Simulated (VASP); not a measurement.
# Atomic motion in the optical modes of HfO₂

HfO₂ in the tetragonal space group P4₂/nmc, a = 3.525 Å and c = 5.073 Å. The arrows show how the atoms move in two of the vibrations at the zone centre; half a period later all arrows turn round. Modes computed with LDA in VASP (6 × 6 × 4 k-points), at the computed lattice constants.

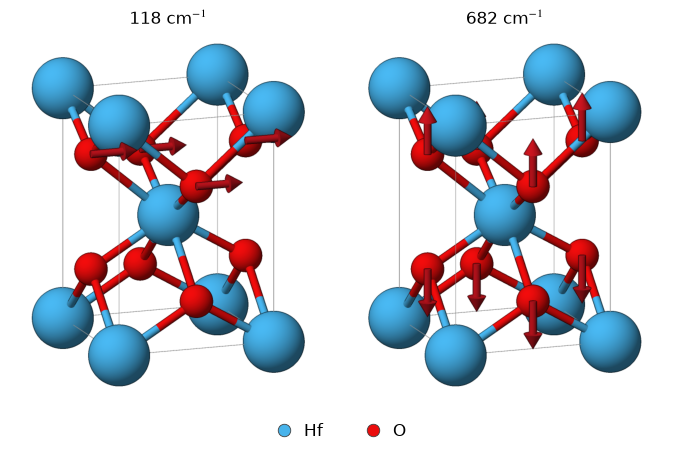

- The mode at 118 cm⁻¹ is twofold, so the motion can also point elsewhere; in it O has 91 % of the kinetic energy.
- The mode at 682 cm⁻¹: only O atoms move.

Pure HfO₂ takes this form only at high temperature.

Measured cost: 54 s on 8 MPI ranks of AMD EPYC 9R45 (Zen 5), shared host (VASP, finite displacements, LDA, HfO2, 6 atoms, k-mesh 6×6×4, cutoff 560 eV).
